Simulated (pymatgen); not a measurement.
# Neutron powder lines of CePd₂As₂

CePd₂As₂ is tetragonal, space group I4/mmm (No. 139). The neutron powder pattern was calculated from the crystal structure from 5° to 65° for neutrons of 1.494 Å (kinematic theory, the nuclei alone scatter, the atoms at rest). Lines under 0.5 % of the strongest are left out.

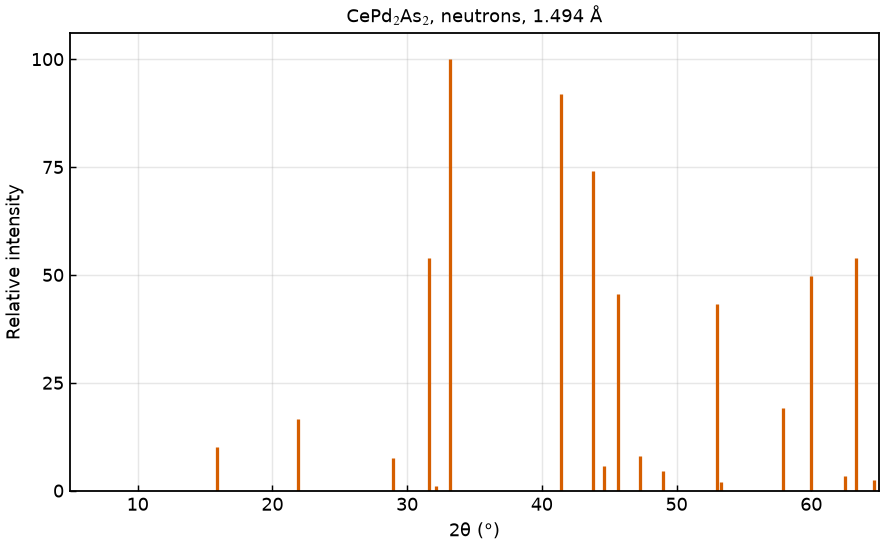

## Read from the plot

1. (200) stands at 41.40° and (002) at 15.90°. What are a and c of this tetragonal cell?
2. Which spacing of lattice planes gives the strongest line?
3. Where would the line at 59.98° stand with neutrons of 1.8 Å?

## Answers

1. (200) gives a = d√(h² + k²) = 2.113 × 2.000 = 4.23 Å; (002) gives c = 2d = 2 × 5.402 = 10.80 Å.
2. d = λ / (2 sin θ) = 1.4940 / (2 × sin 16.595°) = 2.616 Å; the planes are (112).
3. The spacing stays at 1.494 Å, so sin θ = 1.8 / (2 × 1.494) = 0.6024 and 2θ = 74.1°.

Run time: 2.7 s on 1 thread of AMD EPYC 7R43 (Zen 3), shared host (pymatgen, neutron powder pattern, CeAs2Pd2).
